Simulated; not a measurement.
# A hop: Mg_i in MgB₂C₂

A Mg interstitial in MgB₂C₂ (Pnnm), in a supercell of 60 atoms. A path for a Mg atom between two relaxed sites was found by the nudged elastic band method with five images, the highest of which climbs to the saddle (PBEsol). Points are images; the line only guides the eye.

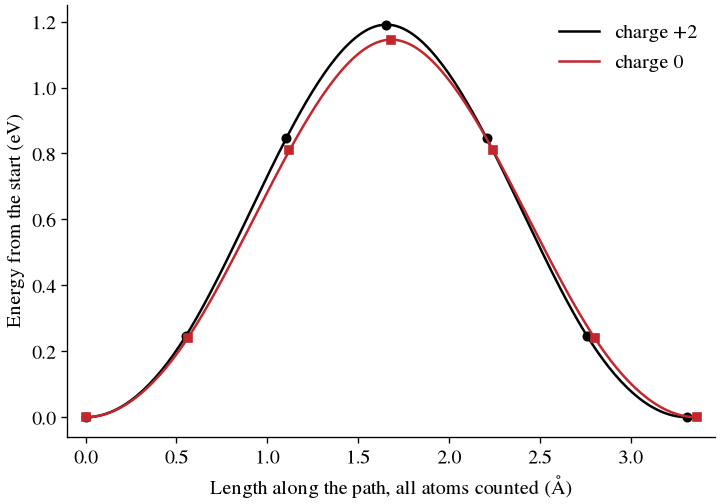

The hop is easiest in charge state 0 and hardest in +2. The barrier in charge state +2 is 1.19 eV, the same both ways to within 0.01 eV. At the highest image the moving Mg atom is 2.04 Å from its nearest neighbour, a B atom, against 2.14 Å from a C atom at the start. The barrier in charge state 0 is 1.15 eV, the same both ways to within 0.01 eV. With an assumed attempt frequency of 10¹³ per second, that means practically no hops at 300 K in charge state +2. No image-charge correction is applied; it largely cancels along a path at fixed charge. Whether MgB₂C₂ takes this structure at room conditions isn't tested here.

Unless a measurement is named, the values are calculated.

Run times and hardware (nudged elastic band, PBEsol, Mg13B24C24, 61 atoms, k-mesh 1×1×1, cutoff 420 eV), all on 4 threads of Intel Xeon 6975P-C (Granite Rapids), shared host:

| charge | wall time |
| --- | --- |
| +2 | 2.7 min |
| 0 | 2.6 min |
